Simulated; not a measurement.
# How the atoms sit in ScB₂

ScB₂ in the hexagonal space group P6/mmm, with a = 3.143 Å and c = 3.525 Å. Cell and atoms were relaxed with r²SCAN.

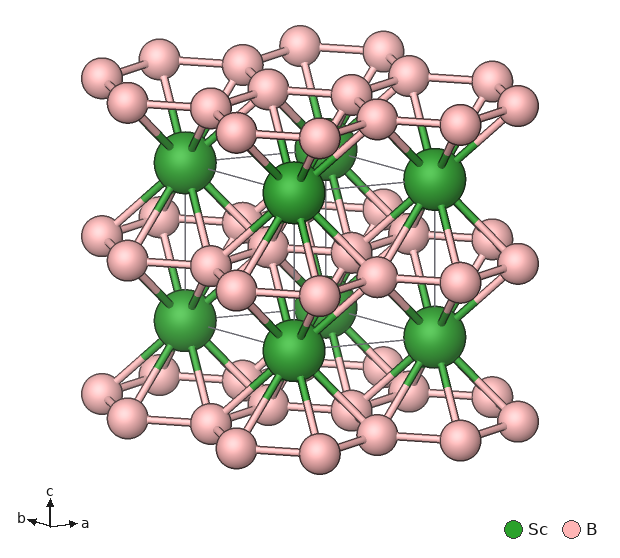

The frame is the conventional cell. Atoms beyond the cell are drawn where they complete the neighbours of those inside.

**How many B atoms surround each Sc, and how far away?** Twelve B, 2.53 Å away.

**And seen from B: to which atoms is it bound?** To three B and six Sc.

The structure is taken as given: this run doesn't tell whether it is the form that the compound takes at room conditions.

Cost of the run (cell relaxation, r2SCAN, ScB2, 3 atoms, k-mesh 14×14×11, cutoff 500 eV): 21 s of wall time on 1 thread of Arm Neoverse V2, shared host.
